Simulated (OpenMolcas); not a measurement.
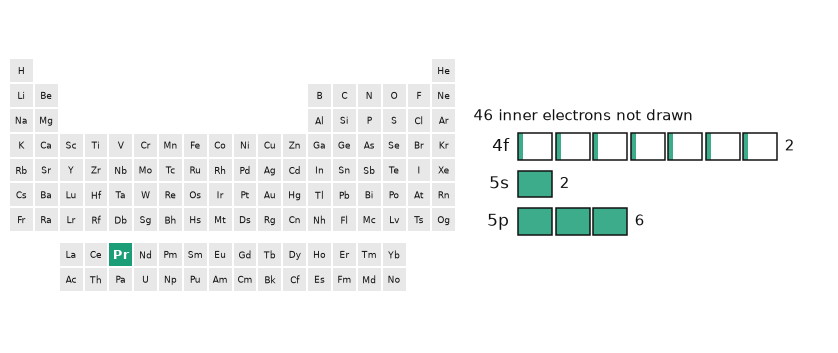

Figure 1. Left, the place of praseodymium in the periodic table; right, the outer shells of the leading configuration of the lowest level: a box for each of the 2l + 1 orbitals, shaded by the share of the shell that is filled, with the electron count at the right.

# Run report: Pr³⁺, multiconfigurational calculation

- system: Pr³⁺, among 7 point charges of −1.5 e at 2.65 Å, pentagonal bipyramid (D5h), axial distortion 1.09, whose field is part of the energies.
- method: state-averaged CASSCF, active space 2 electrons in the shell 4f, basis ANO-RCC-VTZP, DKH2 scalar Hamiltonian, spin-orbit coupling by RASSI with atomic mean-field integrals (OpenMolcas)

## Input
```
&GATEWAY
Coord
1

Pr 0.0 0.0 0.0
Basis=ANO-RCC-VTZP
Group=NoSym
NoMove
AngMom=0.0 0.0 0.0
AMFI
XField
7 Angstrom 0
2.650000 0.000000 0.000000 -1.500000
0.818895 2.520300 0.000000 -1.500000
-2.143895 1.557631 0.000000 -1.500000
-2.143895 -1.557631 0.000000 -1.500000
0.818895 -2.520300 0.000000 -1.500000
0.000000 0.000000 2.888500 -1.500000
0.000000 0.000000 -2.888500 -1.500000
&SEWARD
&RASSCF
FileOrb=start.orb
Symmetry=1
Spin=3
nActEl=2 0 0
Inactive=27
Ras2=7
CIRoot=21 21 1
SDav=21
CIMx=300
Iter=120 100
PrWF=0.3
OrbListing=Nothing
MaxOrb=0
>>> COPY $Project.JobIph JOB001
&RASSCF
FileOrb=start.orb
Symmetry=1
Spin=1
nActEl=2 0 0
Inactive=27
Ras2=7
CIRoot=28 28 1
SDav=28
CIMx=300
Iter=120 100
PrWF=0.3
OrbListing=Nothing
MaxOrb=0
CIOnly
>>> COPY $Project.JobIph JOB002
&RASSI
NrOfJobIphs=2 21 27
1 2 3 4 5 6 7 8 9 10 11 12 13 14 15 16 17 18 19 20 21
1 2 3 4 5 6 7 8 9 10 11 12 13 14 15 16 17 18 19 20 21 22 23 24 25 26 27
IphNames
JOB001
JOB002
EJob
SpinOrbit
DIPRint=1.0
SOCoupling=1000.0
Subsets=2
Property=9
'ANGMOM' 1 'ANGMOM' 2 'ANGMOM' 3 'MLTPL  1' 1 'MLTPL  1' 2 'MLTPL  1' 3
'AMFI' 1 'AMFI' 2 'AMFI' 3
SOProperty=3
'ANGMOM' 1 'ANGMOM' 2 'ANGMOM' 3
```

The file start.orb holds starting orbitals from an earlier step. A driver script formed the levels outside the program, from RASSI's spin-orbit matrix and the active-space energies, averaged over the components of each term or state.

Launched with:
```bash
OMP_NUM_THREADS=1 MOLCAS_MEM=2252 MOLCAS_PROJECT=a pymolcas a.inp > a.log  # once for each step of the input, in one work folder
```

## Log (extracts)
```
--- SEWARD ---
Basis set label: PR.ANO-RCC...8S7P5D3F2G1H.

      Electronic valence basis set:
      ------------------
      Associated Effective Charge  59.000000 au
      Associated Actual Charge     59.000000 au
      Nuclear Model: Point charge

      Shell  nPrim  nBasis  Cartesian Spherical Contaminant
         s      25       8        X
         p      22       7        X
         d      15       5                 X
         f      11       3                 X
         g       4       2                 X
         h       2       1                 X
                  Relativistic Douglas-Kroll-Hess integrals:
                    - DKH order of Hamiltonian: 2
                    - DKH order of Properties : 0
                  Atomic mean-field integrals
--- RASSCF ---
Wave function specifications:
      -----------------------------

      Number of closed shell electrons          54
      Number of electrons in active shells       2
      Max number of holes in RAS1 space          0
      Max nr of electrons in RAS3 space          0
      Number of inactive orbitals               27
      Number of active orbitals                  7
      Number of secondary orbitals              70
      Spin quantum number                      1.0
      State symmetry                             1
Orbital specifications:
      -----------------------

      Symmetry species                           1
                                                 a
      Frozen orbitals                            0
      Inactive orbitals                         27
      Active orbitals                            7
      RAS1 orbitals                              0
      RAS2 orbitals                              7
      RAS3 orbitals                              0
      Secondary orbitals                        70
      Deleted orbitals                           0
      Number of basis functions                104
      Number of CSFs                            21
      Number of root(s) required                21
      Iter CI   SX   CI       RASSCF       Energy    max ROT     max BLB   max BLB  Level Ln srch  Step   QN
          iter iter root      energy       change     param      element    value   shift minimum  type update
 Nr of preliminary CI iterations:   1
      Total energies have been shifted. Add                -9000.00 au
        1   1   12    0  -234.54379040    0.00E+00  -7.28E-02   25  41 1 -1.85E-01*  0.44   0.00    SX    NO
        2   1   13    0  -234.59666278   -5.29E-02*  2.43E-02   22  55 1  5.64E-02*  0.61   0.00    SX    NO
        3   1   11    0  -234.60205505   -5.39E-03*  4.94E-03   25  41 1 -1.67E-02*  0.56   0.00    SX    NO
        4   1   11    0  -234.60263896   -5.84E-04* -2.70E-03   23  56 1  5.14E-03*  0.58   0.00    SX    NO
        5   1   10    0  -234.60270941   -7.05E-05*  6.09E-04   25  38 1  2.30E-03*  0.57   0.93    QN   YES
        6   1    8    0  -234.60271921   -9.79E-06*  2.38E-04   25  38 1  6.12E-04*  0.57   1.33    QN   YES
        7   1    7    0  -234.60271999   -7.78E-07* -5.12E-05   25  32 1 -1.40E-04*  0.57   1.05    QN   YES
        8   1    7    0  -234.60272001   -2.59E-08* -4.56E-05   25  32 1 -6.66E-05   0.57   1.87    QN   YES
        9   1    6    0  -234.60272002   -8.84E-09   3.32E-06   27  31 1  7.04E-06   0.57   1.02    QN   YES
      Convergence after  9 iterations
       10   1    6    0  -234.60272002   -9.28E-11   3.32E-06   27  31 1  3.58E-06   0.57   1.02    QN   YES
      Natural orbitals and occupation numbers for root  1
      sym 1:   0.015587   0.353083   0.631330   0.000000   0.631330   0.353083   0.015587
      Natural orbitals and occupation numbers for root  2
      sym 1:  -0.000000   0.367809   0.367809   0.019494   0.612697   0.612697   0.019494
      Natural orbitals and occupation numbers for root  3
      sym 1:   0.019494   0.019494   0.612697   0.367809   0.367809   0.612697  -0.000000
::    RASSCF root number  1 Total energy:  -9234.63230937
::    RASSCF root number  2 Total energy:  -9234.63198082
::    RASSCF root number  3 Total energy:  -9234.63198082
::    RASSCF root number  4 Total energy:  -9234.63105832
::    RASSCF root number  5 Total energy:  -9234.63105832
::    RASSCF root number  6 Total energy:  -9234.62971365
::    RASSCF root number  7 Total energy:  -9234.62971365
::    RASSCF root number  8 Total energy:  -9234.62829247
::    RASSCF root number  9 Total energy:  -9234.62829247
::    RASSCF root number 10 Total energy:  -9234.62789528
::    RASSCF root number 11 Total energy:  -9234.62789525
::    RASSCF root number 12 Total energy:  -9234.60343852
::    RASSCF root number 13 Total energy:  -9234.60343852
::    RASSCF root number 14 Total energy:  -9234.60270731
::    RASSCF root number 15 Total energy:  -9234.60236398
::    RASSCF root number 16 Total energy:  -9234.60236398
::    RASSCF root number 17 Total energy:  -9234.60210313
::    RASSCF root number 18 Total energy:  -9234.60210313
::    RASSCF root number 19 Total energy:  -9234.50458452
::    RASSCF root number 20 Total energy:  -9234.50458452
::    RASSCF root number 21 Total energy:  -9234.49924240
--- RASSCF ---
Wave function specifications:
      -----------------------------

      Number of closed shell electrons          54
      Number of electrons in active shells       2
      Max number of holes in RAS1 space          0
      Max nr of electrons in RAS3 space          0
      Number of inactive orbitals               27
      Number of active orbitals                  7
      Number of secondary orbitals              70
      Spin quantum number                      0.0
      State symmetry                             1
Orbital specifications:
      -----------------------

      Symmetry species                           1
                                                 a
      Frozen orbitals                            0
      Inactive orbitals                         27
      Active orbitals                            7
      RAS1 orbitals                              0
      RAS2 orbitals                              7
      RAS3 orbitals                              0
      Secondary orbitals                        70
      Deleted orbitals                           0
      Number of basis functions                104
      Number of CSFs                            28
      Number of root(s) required                28
      Iter CI   SX   CI       RASSCF       Energy    max ROT     max BLB   max BLB  Level Ln srch  Step   QN
          iter iter root      energy       change     param      element    value   shift minimum  type update
 Nr of preliminary CI iterations:   1
        1   1    0    0 -9234.53870181    0.00E+00   0.00E+00   33  67 1 -5.16E-03*  0.00   0.00    SX    NO
      Natural orbitals and occupation numbers for root  1
      sym 1:   0.097374   0.638282   0.014953   0.498784   0.014953   0.638282   0.097374
      Natural orbitals and occupation numbers for root  2
      sym 1:   0.068881   0.395904   0.535216   0.068881   0.395904   0.535216  -0.000000
      Natural orbitals and occupation numbers for root  3
      sym 1:   0.395904   0.395904  -0.000000   0.068881   0.535216   0.535216   0.068881
::    RASSCF root number  1 Total energy:  -9234.60027629
::    RASSCF root number  2 Total energy:  -9234.59986736
::    RASSCF root number  3 Total energy:  -9234.59986736
::    RASSCF root number  4 Total energy:  -9234.59892265
::    RASSCF root number  5 Total energy:  -9234.59892265
::    RASSCF root number  6 Total energy:  -9234.59851909
::    RASSCF root number  7 Total energy:  -9234.59851909
::    RASSCF root number  8 Total energy:  -9234.59812943
::    RASSCF root number  9 Total energy:  -9234.59812943
::    RASSCF root number 10 Total energy:  -9234.53513944
::    RASSCF root number 11 Total energy:  -9234.53513944
::    RASSCF root number 12 Total energy:  -9234.53385803
::    RASSCF root number 13 Total energy:  -9234.53385803
::    RASSCF root number 14 Total energy:  -9234.53160662
::    RASSCF root number 15 Total energy:  -9234.51641775
::    RASSCF root number 16 Total energy:  -9234.51634713
::    RASSCF root number 17 Total energy:  -9234.51634713
::    RASSCF root number 18 Total energy:  -9234.51605685
::    RASSCF root number 19 Total energy:  -9234.51605685
::    RASSCF root number 20 Total energy:  -9234.51535075
::    RASSCF root number 21 Total energy:  -9234.51535075
::    RASSCF root number 22 Total energy:  -9234.51392461
::    RASSCF root number 23 Total energy:  -9234.51392461
::    RASSCF root number 24 Total energy:  -9234.51136789
::    RASSCF root number 25 Total energy:  -9234.51136576
::    RASSCF root number 26 Total energy:  -9234.50692631
::    RASSCF root number 27 Total energy:  -9234.50692631
::    RASSCF root number 28 Total energy:  -9234.34653293
--- RASSI ---
SPIN-FREE ENERGIES:
  (Shifted by EMIN (a.u.) =      -9234.6323093729)

 SF State       Relative EMIN(au)   Rel lowest level(eV)    D:o, cm**(-1)      L_eff

     1             0.0000000000        0.0000000000              0.0000         5.0
     2             0.0003285485        0.0089402607             72.1081         5.0
     3             0.0003285485        0.0089402607             72.1081         5.0
     4             0.0012510525        0.0340428716            274.5743         5.0
     5             0.0012510525        0.0340428716            274.5743         5.0
     6             0.0025957266        0.0706333188            569.6961         5.0
     7             0.0025957266        0.0706333188            569.6961         5.0
     8             0.0040169057        0.1093055725            881.6089         5.0
     9             0.0040169057        0.1093055725            881.6089         5.0
    10             0.0044140963        0.1201136796            968.7822         5.0
    11             0.0044141271        0.1201145161            968.7889         5.0
    12             0.0288708575        0.7856160541           6336.4208         3.0
    13             0.0288708575        0.7856160541           6336.4208         3.0
    14             0.0296020633        0.8055131778           6496.9019         3.0
    15             0.0299453924        0.8148556399           6572.2540         3.0
    16             0.0299453924        0.8148556399           6572.2540         3.0
    17             0.0302062391        0.8219536397           6629.5032         3.0
    18             0.0302062391        0.8219536397           6629.5032         3.0
    22             0.0320330843        0.8716646286           7030.4494         4.0
    23             0.0324420087        0.8827920301           7120.1979         4.0
    24             0.0324420087        0.8827920301           7120.1979         4.0
    25             0.0333867204        0.9084989447           7327.5382         4.0
    26             0.0333867204        0.9084989447           7327.5382         4.0
    27             0.0337902781        0.9194803096           7416.1088         4.0
    28             0.0337902781        0.9194803096           7416.1088         4.0
    29             0.0341799391        0.9300835250           7501.6295         4.0
    30             0.0341799391        0.9300835250           7501.6295         4.0
    31             0.0971699352        2.6441286370          21326.3357         2.0
    32             0.0971699352        2.6441286370          21326.3357         2.0
    33             0.0984513389        2.6789974097          21607.5713         2.0
    34             0.0984513389        2.6789974097          21607.5713         2.0
    35             0.1007027578        2.7402616396          22101.7007         2.0
    36             0.1158916233        3.1535717247          25435.2713         6.0
    37             0.1159622443        3.1554934182          25450.7708         6.0
    38             0.1159622451        3.1554934400          25450.7710         6.0
    39             0.1162525230        3.1633923053          25514.4796         6.0
    40             0.1162525230        3.1633923053          25514.4796         6.0
    41             0.1169586192        3.1826061612          25669.4498         6.0
    42             0.1169586192        3.1826061612          25669.4498         6.0
    43             0.1183847666        3.2214136094          25982.4530         6.0
Eigenvalues of complex Hamiltonian:
   -----------------------------------
  (Shifted by EMIN (a.u.) =      -9234.6323093729)

 SO State       Relative EMIN(au)   Rel lowest level(eV)    D:o, cm**(-1)     J-value

     1            -0.0120313735        0.0000000000              0.0000         4.0
     2            -0.0116121077        0.0114088029             92.0182         3.9
     3            -0.0116121075        0.0114088089             92.0182         3.9
     4            -0.0104515727        0.0429885688            346.7262         3.5
     5            -0.0104515727        0.0429885688            346.7262         3.5
     6            -0.0088792447        0.0857737942            691.8123         2.9
     7            -0.0088792447        0.0857737942            691.8123         2.9
     8            -0.0080141330        0.1093146813            881.6824         1.6
     9            -0.0080141330        0.1093146813            881.6824         1.6
    10            -0.0015282966        0.2858032813           2305.1589         5.0
    11            -0.0012576549        0.2931678158           2364.5579         4.9
    12            -0.0012576545        0.2931678272           2364.5580         4.9
    13            -0.0004875898        0.3141223568           2533.5677         4.6
    14            -0.0004875898        0.3141223566           2533.5677         4.6
    15             0.0006294050        0.3445173330           2778.7197         4.1
    16             0.0006294050        0.3445173331           2778.7197         4.1
    17             0.0017704168        0.3755658448           3029.1428         3.3
    18             0.0017704168        0.3755658448           3029.1428         3.3
    19             0.0024976952        0.3953561003           3188.7620         1.8
    20             0.0024977206        0.3953567898           3188.7676         1.8
    21             0.0092240840        0.5783904636           4665.0337         6.0
    22             0.0094475744        0.5844719468           4714.0842         5.9
    23             0.0094475746        0.5844719519           4714.0842         5.9
    24             0.0100850043        0.6018172986           4853.9839         5.7
    25             0.0100850043        0.6018172985           4853.9839         5.7
    26             0.0110454545        0.6279524781           5064.7783         5.2
    27             0.0110454545        0.6279524781           5064.7783         5.2
    28             0.0121770492        0.6587447405           5313.1346         4.6
    29             0.0121770492        0.6587447405           5313.1346         4.6
    30             0.0132111791        0.6868848462           5540.0999         3.7
    31             0.0132111883        0.6868850966           5540.1019         3.7
    32             0.0135478158        0.6960451984           5613.9831         2.0
    33             0.0135478158        0.6960451984           5613.9831         2.0
    34             0.0206519346        0.8893581197           7173.1570         1.0
    35             0.0206519346        0.8893581197           7173.1570         1.0
    36             0.0213011608        0.9070244649           7315.6457         2.0
    37             0.0214762155        0.9117879442           7354.0657         1.8
    38             0.0214762155        0.9117879458           7354.0657         1.8
    39             0.0270967640        1.0647308604           8587.6335         1.7
    40             0.0270967640        1.0647308604           8587.6335         1.7
    41             0.0271159161        1.0652520168           8591.8369         4.0
Weights of the five most important spin-orbit-free states for each spin-orbit state.

 SO State  Total energy (au)           Spin-free states, spin, and weights
 -------------------------------------------------------------------------------------------------------
    1        -0.012031       1 1.0  0.4480    2 1.0  0.2635    3 1.0  0.2635   22 0.0  0.0243   14 1.0  0.0004
    2        -0.011612       2 1.0  0.4383    1 1.0  0.2039    4 1.0  0.1665    5 1.0  0.1665   23 0.0  0.0243
    3        -0.011612       3 1.0  0.4383    1 1.0  0.2039    5 1.0  0.1665    4 1.0  0.1665   24 0.0  0.0243
    4        -0.010452       5 1.0  0.3728    7 1.0  0.2128    6 1.0  0.2128    3 1.0  0.0726    2 1.0  0.0726
    5        -0.010452       4 1.0  0.3728    6 1.0  0.2128    7 1.0  0.2128    3 1.0  0.0726    2 1.0  0.0726
    6        -0.008879       9 1.0  0.2813    8 1.0  0.2813    6 1.0  0.1938    7 1.0  0.1334    5 1.0  0.0419
    7        -0.008879       8 1.0  0.2813    9 1.0  0.2813    7 1.0  0.1938    6 1.0  0.1334    5 1.0  0.0419
    8        -0.008014      10 1.0  0.3880   11 1.0  0.3880    8 1.0  0.1027    9 1.0  0.0683   28 0.0  0.0164
    9        -0.008014      10 1.0  0.3880   11 1.0  0.3880    9 1.0  0.1027    8 1.0  0.0683   27 0.0  0.0164
   10        -0.001528       2 1.0  0.5000    3 1.0  0.5000   15 1.0  0.0000   16 1.0  0.0000   19 1.0  0.0000
   11        -0.001258       1 1.0  0.4992    4 1.0  0.2423    5 1.0  0.2423    3 1.0  0.0162   24 0.0  0.0001
   12        -0.001258       1 1.0  0.4992    5 1.0  0.2423    4 1.0  0.2423    2 1.0  0.0162   23 0.0  0.0001
```

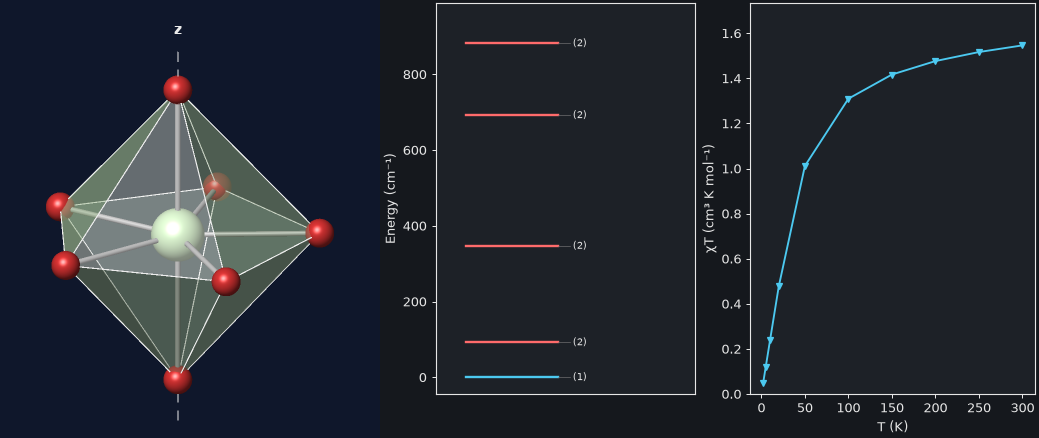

Figure 2. Pr³⁺ (4f²) among 7 point charges of −1.5 e at 2.65 Å, arranged as: pentagonal bipyramid (D5h), axial distortion 1.09, with its levels and susceptibility. Labels give the representation in O, Td, D4 or D3 as the site allows (double group for half-integer spin) where it could be assigned and, in brackets, the degeneracy; spin-free states, where drawn, share the zero of the spin-orbit levels. Powder susceptibility by Van Vleck's formula. The ground level is non-degenerate, 98 % from states of spin multiplicity 3 (of the 28 states of multiplicity 1, 27 enter the spin-orbit step), effective J = 4.00, with |mJ| = 0 the largest share (100 %). The next level lies at 92 cm⁻¹. The lowest J multiplet spreads over 882 cm⁻¹. χT is 0.0479 cm³ K mol⁻¹ at 2 K and 1.55 at 300 K, an effective moment of 3.52 μB.

## Key numbers

- outcome: converged
- energy of the lowest spin-free term: −9234.63231 hartree
- energy of the lowest spin-orbit level: −9234.64434 hartree
- largest spread among components of a term: 0.0 cm⁻¹
- hardware: 1 CPU thread, shared host
- wall time: 11 s

## Notes

Without dynamic correlation the splittings between terms come out too large, often by 20 to 50 %. To bear in mind: point charges have no covalency.
